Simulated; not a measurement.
## Single-point calculation of V$_{3}$Pt

V$_{3}$Pt (Pm-3m, 4 atoms in the cell), computed with DFT PBE, scalar-relativistic, plane waves, PAW, spin-polarised.

The structure derives from an entry of the Crystallography Open Database. Figures and captions count atoms from 1; the log counts them from 0 in places.

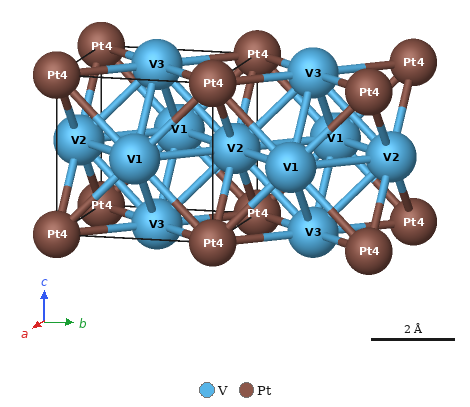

**Figure 1.** The structure as given in the input (ball-and-stick view of the cell of the calculation, repeated 1 × 2 × 1, seen slightly off an axis; atoms are numbered from 1 in the order of the input). An atom can appear more than once, as a periodic image. Near neighbours in the periodic cell (some may lie outside the picture): V has 4 Pt at 2.77 Å and 8 V at 2.77 Å; Pt has 12 V at 2.77 Å.

Input:
```yaml
crystal:
  lattice:
    - [3.9179992046, 0.0, 0.0]
    - [0.0, 3.9179992046, 0.0]
    - [0.0, 0.0, 3.9179992046]
  atoms:
    - { symbol: V, position: [0.0, 0.5, 0.5], spin: 1.0 }
    - { symbol: V, position: [0.5, 0.0, 0.5], spin: 1.0 }
    - { symbol: V, position: [0.5, 0.5, 0.0], spin: 1.0 }
    - { symbol: Pt, position: [0.0, 0.0, 0.0] }
basis:
  ecutwfc: 420
  ecutrho_ratio: 4
kpoints:
  mp_grid: { grid: [10, 10, 10] }
hamiltonian:
  xc: pbe
scf:
  occupations: { method: gaussian, width: 0.05 }
output:
  forces: true
  stress: true
  eigenvalues: true
  populations: true
magnetization:
  spin_polarized: true
```

Run as:
```bash
dft run input.yaml --threads 4 --pin off --max-ram 9216MiB --backend cpu --events-out ev --progress --plain --runs-dir out
```

What the program printed:
```
Engine: dft, aarch64-unknown-linux-gnu
Pseudopotentials: kind: paw
Pseudopotential: V, paw, valence charge 13, recommended cutoff 420 eV (normal), V.paw
Pseudopotential: Pt, paw, valence charge 18, recommended cutoff 420 eV (normal), Pt.paw
Functional definition: PBE
  parameter kappa = 0.804
  parameter beta = 0.06672455060314922
  exchange = pbe_x(kappa = kappa, mu = beta*pi^2/3)
  correlation = pbe_c(beta = beta)
Crystal: 4 atoms, lattice volume = 60.144 Å³
Basis set: ecut = 420 eV, 1189 PW (Γ), exchange–correlation on 54×54×54 points (8 copies of the dense FFT grid, shifted against one another)
Bands: 36, of which v1, the nominal top of the filled ones, is band 29 counted from 1 (28 counted from 0)
Symmetry: 48 space group operations
Space group: Pm-3m (ITA 221), of the structure as read, at distance tolerance 3.9e-5 Å
Magnetic group: BNS 221.92 (UNI 1594), of the structure as read, at distance tolerance 3.9e-5 Å
k-points: 56 of 1000
Non-local potential: V, projectors of the file, l = 0: 3, l = 1: 2, l = 2: 3, l = 3: 1
Non-local potential: Pt, projectors of the file, l = 0: 3, l = 1: 2, l = 2: 2, l = 3: 1
PAW form: soft (Blöchl's): semilocal exchange-correlation on the pseudo side does not see the compensation charge
PAW one-centre angular grid: V, 590 points (default); XC on 64 Gauss nodes
PAW one-centre angular grid: Pt, 590 points (default); XC on 64 Gauss nodes
Initial density: superposition of atomic densities (chi_scale 0.1, normalization cell, long waves kept (reshape's long-wave potential 0.00 eV rms))
Starting moments: Σ|m| = 3 μB on 3 of 4 sites
Initial wavefunctions: pseudopotential atomic-orbital guess
Functional: x = pbe(κ = 0.804, μ = 0.2195149727645171), c = pbe(β = 0.06672455060314922)
SCF iter   1: F=—  HF=-21262.980276 eV  |F-HF|=—  |Δ(HF+E_count)|=         —  Δρ=1.28e-1 (↑1.15e-1 ↓1.28e-1)  dr2=6.67e1  dr2_m=6.49e-1  M=1.016 μB ∫|m|=1.438 μB  β_m=0.30  ethr=3.10e-3  ⟨swp⟩=3.1  Hψ=12030  notcnv=0
Mixer restart at iter 1: flushing history
preconditioner: auto → Kerker (q_TF=auto, 2.704 Å⁻¹)  [metal: Δε(μ)=0.003 eV  Ē_g=4.289 eV  σ=0.050 eV  W_gap=0.04  n_scr=18 (ndim 8)  ℏωp=23.9 eV  f_vac=0.000  D(μ)=5.63/eV (n_scr^D=80)]
spin=Collinear: Kerker preconditioning applied to the charge; magnetization (m = ρ↑ − ρ↓) channel mixes plain (no charge-response kernel on spin).
SCF iter   2: F=—  HF=-21262.476881 eV  |F-HF|=—  |Δ(HF+E_count)|=   5.03e-1  Δρ=5.22e-2 (↑5.22e-2 ↓4.05e-2)  dr2=5.58e0  dr2_m=4.59e-1  M=1.015 μB ∫|m|=1.134 μB  β_m=0.35  ethr=3.10e-3  ⟨swp⟩=3.1  Hψ=8706  notcnv=0  defer=216
SCF iter   3: F=—  HF=-21261.279802 eV  |F-HF|=—  |Δ(HF+E_count)|=    1.20e0  Δρ=2.81e-2 (↑2.81e-2 ↓1.87e-2)  dr2=7.65e-1  dr2_m=1.83e-1  M=0.973 μB ∫|m|=1.028 μB  β_m=0.51  ethr=3.10e-3  ⟨swp⟩=2.2  Hψ=6521  notcnv=0  defer=200
SCF iter   4: F=—  HF=-21261.084319 eV  |F-HF|=—  |Δ(HF+E_count)|=   1.95e-1  Δρ=1.10e-2 (↑1.10e-2 ↓8.69e-3)  dr2=9.34e-2  dr2_m=3.38e-2  M=0.785 μB ∫|m|=0.804 μB  β_m=0.71  ethr=1.34e-3  ⟨swp⟩=2.1  Hψ=6435  notcnv=0  defer=218
SCF iter   5: F=—  HF=-21261.057729 eV  |F-HF|=—  |Δ(HF+E_count)|=   2.66e-2  Δρ=2.45e-3 (↑1.44e-3 ↓2.45e-3)  dr2=6.65e-3  dr2_m=9.31e-4  M=0.601 μB ∫|m|=0.605 μB  β_m=0.85  ethr=1.64e-4  ⟨swp⟩=2.2  Hψ=7816  notcnv=0  defer=208
SCF iter   6: F=—  HF=-21261.058662 eV  |F-HF|=—  |Δ(HF+E_count)|=   9.33e-4  Δρ=9.41e-4 (↑9.06e-4 ↓9.41e-4)  dr2=1.61e-4  dr2_m=4.22e-4  M=0.546 μB ∫|m|=0.547 μB  β_m=0.93  ethr=1.17e-5  ⟨swp⟩=2.2  Hψ=5296  notcnv=0  defer=208
SCF iter   7: F=—  HF=-21261.058779 eV  |F-HF|=—  |Δ(HF+E_count)|=   1.17e-4  Δρ=4.67e-4 (↑4.67e-4 ↓3.51e-4)  dr2=1.08e-4  dr2_m=7.94e-5  M=0.501 μB ∫|m|=0.501 μB  β_m=0.96  ethr=2.83e-7  ⟨swp⟩=2.1  Hψ=6753  notcnv=0  defer=208
SCF iter   8: F=—  HF=-21261.058796 eV  |F-HF|=—  |Δ(HF+E_count)|=   1.70e-5  Δρ=1.69e-4 (↑1.69e-4 ↓8.31e-5)  dr2=2.74e-5  dr2_m=5.79e-6  M=0.468 μB ∫|m|=0.468 μB  β_m=0.98  ethr=1.89e-7  ⟨swp⟩=2.3  Hψ=6479  notcnv=0  defer=208
SCF iter   9: F=—  HF=-21261.058790 eV  |F-HF|=—  |Δ(HF+E_count)|=   5.65e-6  Δρ=2.08e-5 (↑2.08e-5 ↓1.92e-5)  dr2=5.89e-7  dr2_m=5.56e-8  M=0.458 μB ∫|m|=0.459 μB  β_m=0.99  ethr=4.81e-8  ⟨swp⟩=2.1  Hψ=5106  notcnv=0  defer=208
SCF iter  10: F=—  HF=-21261.058790 eV  |F-HF|=—  |Δ(HF+E_count)|=   1.36e-8  Δρ=9.31e-6 (↑9.31e-6 ↓6.07e-6)  dr2=1.81e-7  dr2_m=2.44e-9  M=0.458 μB ∫|m|=0.459 μB  β_m=0.97  ethr=1.03e-9  ⟨swp⟩=2.1  Hψ=6768  notcnv=0  defer=208
SCF iter  11: F=—  HF=-21261.058790 eV  |F-HF|=—  |Δ(HF+E_count)|=   3.73e-9  Δρ=2.16e-6 (↑2.16e-6 ↓1.47e-6)  dr2=4.61e-9  dr2_m=2.58e-10  M=0.458 μB ∫|m|=0.459 μB  β_m=0.98  ethr=3.17e-10  ⟨swp⟩=2.0  Hψ=5333  notcnv=0  defer=208
SCF iter  12: F=-21261.058790 eV  HF=-21261.058790 eV  |F-HF|=1.76e-9  |Δ(HF+E_count)|=  1.16e-10  Δρ=1.04e-6 (↑9.29e-7 ↓1.04e-6)  dr2=1.78e-9  dr2_m=1.80e-11  M=0.458 μB ∫|m|=0.459 μB  ethr=8.09e-12  ⟨swp⟩=5.5  Hψ=14450  notcnv=0
SCF 1 converged in 12 iterations: F = -21261.058790 eV  dr2 = 1.78e-9
  greatest PAW one-centre occupation: 1.000 electrons in one spin orbital (limit 2), on the Pt atom at site 3 (counted from 0), in its partial waves of l = 0
```

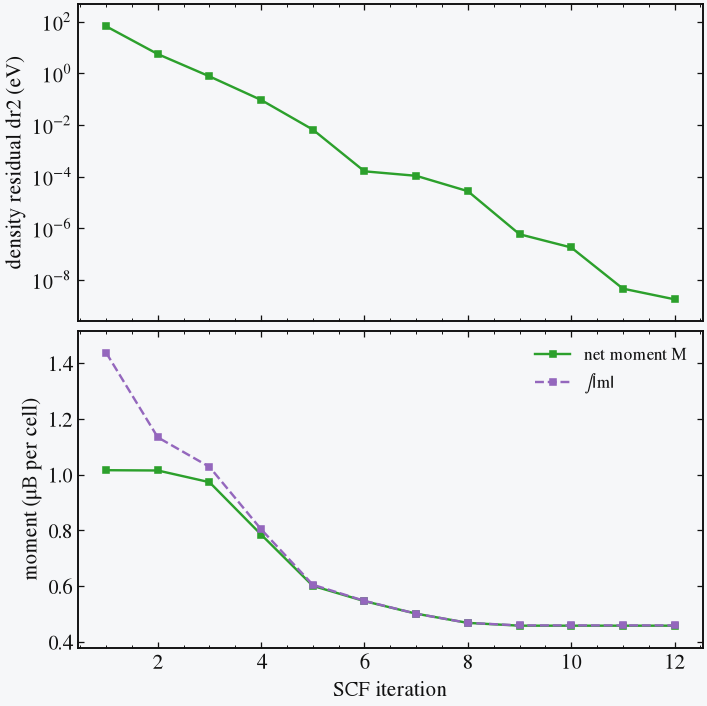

**Figure 2.** Convergence of the self-consistent field: density residual dr2 and magnetic moment against the SCF iteration. The residual falls at every step. The net moment goes from 1.0 to 0.5 μB per cell.

```
the search or the solves at the SCF's close seem to have found levels that the self-consistency loop had missed (the run counts 2). By its estimate they hold under 1e-12 electrons; where the run keeps them, the occupations were computed again with them
SCF converged after 12 iterations
Magnetization: 0.4584 μB (28.7292 up, 28.2708 down)
Absolute magnetization: 0.4588 μB (∫|ρ↑−ρ↓|, with the PAW one-centre terms)
Spin contamination: 0.0030 ħ² per cell (⟨S²⟩ above its minimum at these occupations)
Per-site moments (μB) at R_I (Å): [(0.1308293541311925, 1.1428080700806658), (0.13082935413119245, 1.1428080700806658), (0.13082935413119248, 1.1428080700806658), (0.012682110430441275, 1.1428080700806658)]
Free energy (F): -21261.058790 eV
Harris-Foulkes:  -21261.058790 eV  (|F-HF|=1.76e-9)
Internal energy: -21261.050127 eV  (E = F + TS)
E sigma→0 (E₀):  -21261.054459 eV
Entropy (-TS):   -0.008663 eV (-2.166 meV/atom)
Fermi energy:    17.000086 eV
--- Per-component energies (eV) ---
  E_band       = -679.561639
  E_kinetic    = 1636.640662
  E_local      = -4488.738964  (includes V_loc(G=0)·N_el)
  E_nonlocal   = 58.823070
  E_hartree    = 1893.979210
  E_xc         = -651.297448
  E_vxc        = -796.405430  (∫ρ·V_xc dr)
  E_paw        = -12789.344068  (= ΣΔE_a)
  E_vpaw       = -877.843765  (= ΣTr[D̂ρ^β])
  E_aug_tail   = 0.000994  (compensation charges beyond the density's cutoff)
  E_ewald      = -6921.113583
  E_smearing   = -0.008663  (= −TS)
  E_closure    = 0.000000  (closes the sum)
  Σ components = -21261.058790   (vs F -21261.058790, Δ=0.00e0)
--- Forces (eV/Å), atoms counted from 1 ---
  atom   1  V      0.00000000     0.00000000     0.00000000
  atom   2  V      0.00000000    -0.00000000     0.00000000
  atom   3  V      0.00000000    -0.00000000     0.00000000
  atom   4  Pt    -0.00000000     0.00000000     0.00000000
  max |Σ_I F_I| component: 7.65e-29 eV/Å
--- Stress (GPa, compression-positive) ---
      -12.365419      -0.000000      -0.000000
       -0.000000     -12.365419       0.000000
       -0.000000       0.000000     -12.365419
  P = ⅓ Tr σ = -12.3654 GPa (-123.654 kbar)
--- Band table (eV; the first three rows and the last of 112) ---
  k-point 0 ↑: bands = ["-81.7787", "-47.2527", "-47.1358", "-47.1358", "-35.9519", "-35.9519", "-35.9519", "-21.2200", "-21.2200", "-21.2200", "-21.0053", "-21.0053", "-21.0053", "-20.7799", "-20.7799", "-20.7799", "9.2082", "11.8456", "11.8456", "12.6661", "12.6661", "12.6661", "13.5846", "16.2755", "16.2755", "16.2755", "17.6214", "17.6214", "19.1906", "19.1906", "19.1906", "19.2873", "19.2873", "19.5167", "19.6488", "19.6488"]
  k-point 1 ↑: bands = ["-81.7787", "-47.2502", "-47.1384", "-47.1358", "-35.9520", "-35.9519", "-35.9519", "-21.2144", "-21.2144", "-21.2118", "-21.0072", "-21.0072", "-21.0061", "-20.7906", "-20.7842", "-20.7842", "9.3264", "11.9008", "11.9179", "12.6979", "12.7146", "12.7146", "13.6422", "16.2201", "16.3042", "16.3042", "17.4969", "17.6438", "18.5137", "18.5137", "19.1107", "19.1872", "19.2504", "19.3074", "19.4464", "19.4881"]
  k-point 2 ↑: bands = ["-81.7786", "-47.2431", "-47.1456", "-47.1357", "-35.9522", "-35.9517", "-35.9517", "-21.1986", "-21.1986", "-21.1880", "-21.0130", "-21.0130", "-21.0083", "-20.8209", "-20.7955", "-20.7955", "9.6688", "12.0510", "12.1157", "12.7857", "12.8529", "12.8529", "13.8009", "16.0708", "16.3593", "16.3593", "17.0515", "17.7091", "17.7231", "17.7231", "18.3500", "18.9550", "19.0961", "19.1740", "19.1740", "19.1789"]
  k-point 55 ↓: bands = ["-81.7706", "-47.0480", "-47.0480", "-47.0480", "-35.9458", "-35.9458", "-35.9458", "-21.1752", "-21.0990", "-21.0990", "-21.0990", "-20.7383", "-20.7383", "-20.7383", "-20.6275", "-20.6275", "12.1208", "12.1208", "12.1208", "12.4050", "14.0106", "14.0106", "16.1647", "16.1647", "16.1647", "17.0331", "17.0331", "17.0331", "17.2390", "17.2390", "17.2390", "17.6193", "19.1640", "19.1640", "19.1640", "19.1757"]
--- Löwdin populations: 4 sites ---
  site symbol       q [e]    m [muB]
     0      V     12.7935     0.1473
     1      V     12.7935     0.1473
     2      V     12.7935     0.1473
     3     Pt     17.9201     0.0085
  spilling = 0.012272 (of n_electrons = 57.000000)
```

File populations.tsv:
```
# site	symbol	l	j	q_up	q_dn
# orbitals = lowdin
# n_electrons = 57.000000
# spilling = 0.012272
0	V	0_3S	-	0.994399	0.994387
0	V	0_4S	-	0.435519	0.433431
0	V	1_3P	-	2.996660	2.996461
0	V	2_3D	-	2.043825	1.898785
1	V	0_3S	-	0.994399	0.994387
1	V	0_4S	-	0.435519	0.433431
1	V	1_3P	-	2.996660	2.996461
1	V	2_3D	-	2.043825	1.898785
2	V	0_3S	-	0.994399	0.994387
2	V	0_4S	-	0.435519	0.433431
2	V	1_3P	-	2.996660	2.996461
2	V	2_3D	-	2.043825	1.898785
3	Pt	0_5S	-	0.986853	0.986804
3	Pt	0_6S	-	0.556472	0.558120
3	Pt	1_5P	-	2.996864	2.996798
3	Pt	2_5D	-	4.424097	4.414106
```

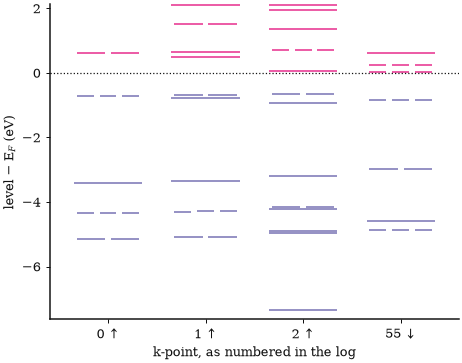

**Figure 3.** Kohn–Sham levels near the Fermi level (dotted) at the few k-points that the log prints; levels within 0.02 eV of each other stand side by side. The system is metallic on the full mesh.

Summary:

```tsv
quantity	value
outcome	converged
space group (tolerance 0.01 Å)	Pm-3m (221)
electrons treated	57
free energy	−21261.0588 eV
Fermi energy	17.000 eV
gap on the k-point mesh	none (metallic)
net moment of the cell	0.46 μB
integrated absolute moment	0.46 μB
pressure	−12.37 GPa
largest force (length of the vector)	under 0.001 eV/Å
hardware	4 threads of Arm Neoverse V1, 24 GiB of memory available, shared host
wall time	7.6 s (CPU time 28 s)
peak memory	0.55 GiB
```

Remarks:

Spin–orbit coupling is left out, which matters for Pt. The cell is under a tension of 12.4 GPa at this level, so it is not at its equilibrium volume.
